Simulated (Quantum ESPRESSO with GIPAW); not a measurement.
# Chemical-shift anisotropy of ¹⁵N in NaCNS

NaCNS, orthorhombic, space group Pnma (No. 62). The magnetic shielding tensors come from a GIPAW calculation (PBEsol, Quantum ESPRESSO), after the atoms had been relaxed in the given cell. The plot shows what the N site would give in a powder that doesn't spin, from the shielding tensor alone; couplings to other nuclei are left out, and 6.3 ppm of broadening is added. No reference line is used, so all values count from the isotropic shift.

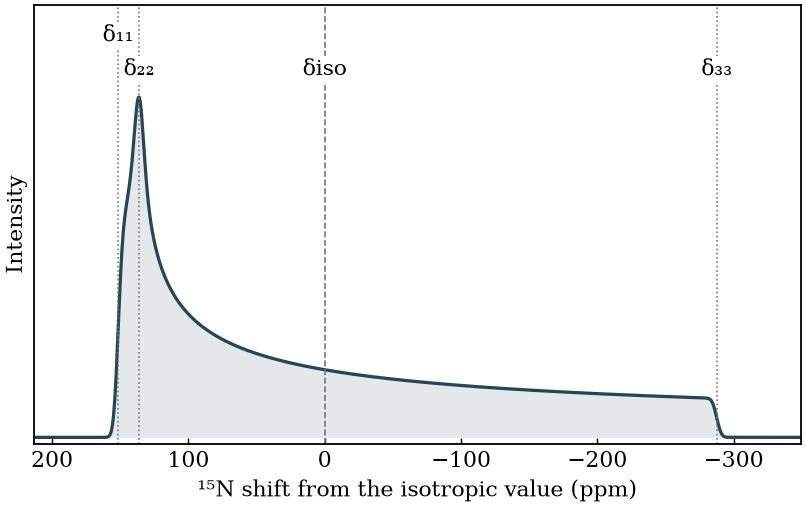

**At which shifts do the tensor's principal values lie?** 151.5, 136.1 and −287.6 ppm: the two ends and the peak between them.

**Where would the line stand under fast magic-angle spinning?** At zero, their mean.

**How large is the span?** 439.1 ppm.

Each N atom has one C at 1.19 Å. The most shielded direction (δ₃₃) points along the short bond to C.

Measured cost of this study's runs, whether or not they are used above (PBEsol, NaCSN, 16 atoms, k-mesh 2×5×3, cutoff 75 Ry), all on 4 MPI ranks of AMD EPYC 7R43 (Zen 3), shared host:

| program | run | wall time |
| --- | --- | --- |
| Quantum ESPRESSO | SCF | 4 min |
| Quantum ESPRESSO's gipaw.x | NMR shieldings | 32 min |

Each time is that of one step. Some steps read the files of earlier runs, which need not all be listed here.

[This study's Quantum ESPRESSO runs used a patched development version (8.0dev).]
